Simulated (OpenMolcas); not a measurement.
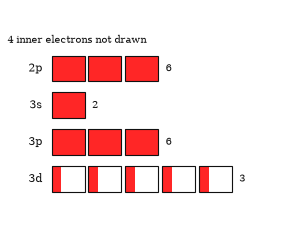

**Figure 1.** The outer shells of the leading configuration of the lowest level: a box for each of the 2l + 1 orbitals, shaded by the share of the shell that is filled, with the electron count at the right.

# Multiconfigurational calculation for V²⁺ (part 1 of 2)

V²⁺, among 4 point charges of −1 e at 1.59 Å, tetrahedron (Td), whose field is part of the energies. Computed at this level: state-averaged CASSCF, active space 3 electrons in the shell 3d, basis ANO-RCC-VDZP, DKH2 scalar Hamiltonian, spin-orbit coupling by RASSI with atomic mean-field integrals (OpenMolcas).

## The input
```
&GATEWAY
Coord
1

V 0.0 0.0 0.0
Basis=ANO-RCC-VDZP
Group=NoSym
NoMove
AngMom=0.0 0.0 0.0
AMFI
XField
4 Angstrom 0
0.917987 0.917987 0.917987 -1.000000
0.917987 -0.917987 -0.917987 -1.000000
-0.917987 0.917987 -0.917987 -1.000000
-0.917987 -0.917987 0.917987 -1.000000
&SEWARD
&RASSCF
FileOrb=start.orb
Symmetry=1
Spin=4
nActEl=3 0 0
Inactive=9
Ras2=5
CIRoot=10 10 1
SDav=10
CIMx=300
Iter=120 100
PrWF=0.3
OrbListing=Nothing
MaxOrb=0
>>> COPY $Project.JobIph JOB001
&RASSCF
FileOrb=start.orb
Symmetry=1
Spin=2
nActEl=3 0 0
Inactive=9
Ras2=5
CIRoot=40 40 1
SDav=40
CIMx=300
Iter=120 100
PrWF=0.3
OrbListing=Nothing
MaxOrb=0
>>> COPY $Project.JobIph JOB002
&RASSI
NrOfJobIphs=2 10 40
1 2 3 4 5 6 7 8 9 10
1 2 3 4 5 6 7 8 9 10 11 12 13 14 15 16 17 18 19 20 21 22 23 24 25 26 27
28 29 30 31 32 33 34 35 36 37 38 39 40
IphNames
JOB001
JOB002
EJob
SpinOrbit
DIPRint=1.0
SOCoupling=1000.0
Subsets=2
Property=9
'ANGMOM' 1 'ANGMOM' 2 'ANGMOM' 3 'MLTPL  1' 1 'MLTPL  1' 2 'MLTPL  1' 3
'AMFI' 1 'AMFI' 2 'AMFI' 3
SOProperty=3
'ANGMOM' 1 'ANGMOM' 2 'ANGMOM' 3
```

The file start.orb holds starting orbitals from an earlier step. A driver script formed the levels outside the program, from RASSI's spin-orbit matrix and the active-space energies, averaged over the components of each term or state.

Hardware: 1 thread of Arm Neoverse V2, 24 GiB of memory available, shared host.

Launched with:
```bash
OMP_NUM_THREADS=1 MOLCAS_MEM=1689 MOLCAS_PROJECT=a pymolcas a.inp > a.log  # once for each step of the input, in one work folder
```

## Output (extracts)
```
--- SEWARD ---
Basis set label: V.ANO-RCC...5S4P2D1F.

      Electronic valence basis set:
      ------------------
      Associated Effective Charge  23.000000 au
      Associated Actual Charge     23.000000 au
      Nuclear Model: Point charge

      Shell  nPrim  nBasis  Cartesian Spherical Contaminant
         s      21       5        X
         p      15       4        X
         d      10       2                 X
         f       6       1                 X
                  Relativistic Douglas-Kroll-Hess integrals:
                    - DKH order of Hamiltonian: 2
                    - DKH order of Properties : 0
                  Atomic mean-field integrals
--- RASSCF ---
Wave function specifications:
      -----------------------------

      Number of closed shell electrons          18
      Number of electrons in active shells       3
      Max number of holes in RAS1 space          0
      Max nr of electrons in RAS3 space          0
      Number of inactive orbitals                9
      Number of active orbitals                  5
      Number of secondary orbitals              20
      Spin quantum number                      1.5
      State symmetry                             1
Orbital specifications:
      -----------------------

      Symmetry species                           1
                                                 a
      Frozen orbitals                            0
      Inactive orbitals                          9
      Active orbitals                            5
      RAS1 orbitals                              0
      RAS2 orbitals                              5
      RAS3 orbitals                              0
      Secondary orbitals                        20
      Deleted orbitals                           0
      Number of basis functions                 34
      Number of CSFs                            10
      Number of root(s) required                10
      Iter CI   SX   CI       RASSCF       Energy    max ROT     max BLB   max BLB  Level Ln srch  Step   QN
          iter iter root      energy       change     param      element    value   shift minimum  type update
 Nr of preliminary CI iterations:   1
        1   1    7    0  -950.05082761    0.00E+00  -7.62E-02    7  20 1 -1.24E-01*  0.62   0.00    SX    NO
        2   1    7    0  -950.08782072   -3.70E-02*  4.60E-02    9  22 1  4.73E-02*  0.70   0.00    SX    NO
        3   1    6    0  -950.09370176   -5.88E-03* -3.18E-02   10  19 1  1.35E-02*  0.68   0.00    SX    NO
        4   1    6    0  -950.09602951   -2.33E-03* -2.25E-02   11  17 1  9.44E-03*  0.68   0.00    SX    NO
        5   1    6    0  -950.09712597   -1.10E-03* -3.02E-02   11  17 1  6.60E-03*  0.68   2.50    LS   YES
        6   1    6    0  -950.09797379   -8.48E-04* -1.83E-02    9  22 1 -5.08E-03*  0.67   1.65    LS   YES
        7   1    6    0  -950.09812979   -1.56E-04*  3.57E-03    9  22 1 -7.47E-03*  0.67   1.07    QN   YES
        8   1    6    0  -950.09820665   -7.69E-05*  2.51E-03   10  23 1 -1.57E-03*  0.67   1.71    LS   YES
        9   1    6    0  -950.09822264   -1.60E-05* -2.07E-03    8  21 1  2.80E-03*  0.67   1.01    QN   YES
       10   1    5    0  -950.09823378   -1.11E-05*  3.01E-04    8  21 1  5.23E-04*  0.66   1.15    QN   YES
       11   1    5    0  -950.09823419   -4.06E-07*  1.44E-04    9  22 1  9.79E-05   0.66   1.18    QN   YES
       12   1    4    0  -950.09823422   -3.80E-08*  5.59E-05   12  25 1  2.58E-05   0.66   1.31    QN   YES
       13   1    3    0  -950.09823423   -4.38E-09   4.82E-06    8  18 1 -6.74E-06   0.66   1.10    QN   YES
      Convergence after 13 iterations
       14   1    3    0  -950.09823423   -1.46E-10   4.82E-06    9  19 1 -2.30E-06   0.66   1.10    QN   YES
      Natural orbitals and occupation numbers for root  1
      sym 1:   0.025278   0.025278   1.000000   0.974722   0.974722
      Natural orbitals and occupation numbers for root  2
      sym 1:   0.022711   0.977289   0.977289   0.022711   1.000000
      Natural orbitals and occupation numbers for root  3
      sym 1:   0.957051   0.042949   0.957051   0.042949   1.000000
::    RASSCF root number  1 Total energy:   -950.12612841
::    RASSCF root number  2 Total energy:   -950.12612841
::    RASSCF root number  3 Total energy:   -950.12612841
::    RASSCF root number  4 Total energy:   -950.11287121
::    RASSCF root number  5 Total energy:   -950.11287121
::    RASSCF root number  6 Total energy:   -950.11287121
::    RASSCF root number  7 Total energy:   -950.09759138
::    RASSCF root number  8 Total energy:   -950.05591735
::    RASSCF root number  9 Total energy:   -950.05591735
::    RASSCF root number 10 Total energy:   -950.05591735
--- RASSCF ---
Wave function specifications:
      -----------------------------

      Number of closed shell electrons          18
      Number of electrons in active shells       3
      Max number of holes in RAS1 space          0
      Max nr of electrons in RAS3 space          0
      Number of inactive orbitals                9
      Number of active orbitals                  5
      Number of secondary orbitals              20
      Spin quantum number                      0.5
      State symmetry                             1
Orbital specifications:
      -----------------------

      Symmetry species                           1
                                                 a
      Frozen orbitals                            0
      Inactive orbitals                          9
      Active orbitals                            5
      RAS1 orbitals                              0
      RAS2 orbitals                              5
      RAS3 orbitals                              0
      Secondary orbitals                        20
      Deleted orbitals                           0
      Number of basis functions                 34
      Number of CSFs                            40
      Number of root(s) required                40
      Iter CI   SX   CI       RASSCF       Energy    max ROT     max BLB   max BLB  Level Ln srch  Step   QN
          iter iter root      energy       change     param      element    value   shift minimum  type update
 Nr of preliminary CI iterations:   1
        1   1    6    0  -950.00975600    0.00E+00  -1.53E-02   12  25 1 -1.13E-02*  0.66   0.00    SX    NO
        2   1    6    0  -950.01103804   -1.28E-03*  6.83E-03    7  20 1 -1.38E-02*  0.64   0.00    SX    NO
        3   1    6    0  -950.01130098   -2.63E-04*  5.26E-03    7  20 1 -4.22E-03*  0.64   0.00    SX    NO
        4   1    6    0  -950.01138827   -8.73E-05*  3.70E-03    7  20 1 -2.49E-03*  0.64   0.00    SX    NO
        5   1    5    0  -950.01142475   -3.65E-05*  5.43E-03    7  20 1 -1.26E-03*  0.64   2.50    LS   YES
        6   1    5    0  -950.01145236   -2.76E-05*  2.95E-03    7  20 1  5.26E-04*  0.64   1.39    QN   YES
        7   1    5    0  -950.01145792   -5.56E-06*  9.07E-04    7  20 1  4.70E-04*  0.64   1.32    QN   YES
        8   1    5    0  -950.01145899   -1.07E-06* -2.30E-04    7  20 1  1.85E-04*  0.64   1.28    QN   YES
        9   1    4    0  -950.01145910   -1.08E-07*  4.68E-05    7  17 1 -1.95E-05   0.64   1.10    QN   YES
       10   1    3    0  -950.01145910   -2.65E-09   8.01E-06   11  24 1 -3.28E-06   0.64   1.13    QN   YES
      Convergence after 10 iterations
       11   1    3    0  -950.01145910   -1.26E-10   8.01E-06    7  20 1 -1.74E-06   0.64   1.13    QN   YES
      Natural orbitals and occupation numbers for root  1
      sym 1:   0.131847   0.077420   1.755039   0.074013   0.961681
      Natural orbitals and occupation numbers for root  2
      sym 1:   0.057007   0.111433   1.755039   0.961681   0.114840
      Natural orbitals and occupation numbers for root  3
      sym 1:   0.949895   0.112645   0.256628   0.790653   0.890180
::    RASSCF root number  1 Total energy:   -950.06936102
::    RASSCF root number  2 Total energy:   -950.06936102
::    RASSCF root number  3 Total energy:   -950.06040222
::    RASSCF root number  4 Total energy:   -950.06040222
::    RASSCF root number  5 Total energy:   -950.06040222
::    RASSCF root number  6 Total energy:   -950.05780553
::    RASSCF root number  7 Total energy:   -950.05780553
::    RASSCF root number  8 Total energy:   -950.05780553
::    RASSCF root number  9 Total energy:   -950.05528837
::    RASSCF root number 10 Total energy:   -950.04042115
::    RASSCF root number 11 Total energy:   -950.04042115
::    RASSCF root number 12 Total energy:   -950.04042115
::    RASSCF root number 13 Total energy:   -950.03494877
::    RASSCF root number 14 Total energy:   -950.03494877
::    RASSCF root number 15 Total energy:   -950.03494877
::    RASSCF root number 16 Total energy:   -950.03449854
::    RASSCF root number 17 Total energy:   -950.03449854
::    RASSCF root number 18 Total energy:   -950.03449854
::    RASSCF root number 19 Total energy:   -950.03310948
::    RASSCF root number 20 Total energy:   -950.03310948
::    RASSCF root number 21 Total energy:   -950.02499544
::    RASSCF root number 22 Total energy:   -950.02499544
::    RASSCF root number 23 Total energy:   -950.02499544
::    RASSCF root number 24 Total energy:   -950.01979820
::    RASSCF root number 25 Total energy:   -950.01979820
::    RASSCF root number 26 Total energy:   -950.01965236
::    RASSCF root number 27 Total energy:   -950.01965236
::    RASSCF root number 28 Total energy:   -950.01965236
::    RASSCF root number 29 Total energy:   -949.97954906
::    RASSCF root number 30 Total energy:   -949.97830360
```

(Continued in part 2.) Outcome of the run: converged.

The OpenMolcas run behind this needed 9.7 s on one thread of Arm Neoverse V2. The machine was shared with other jobs.
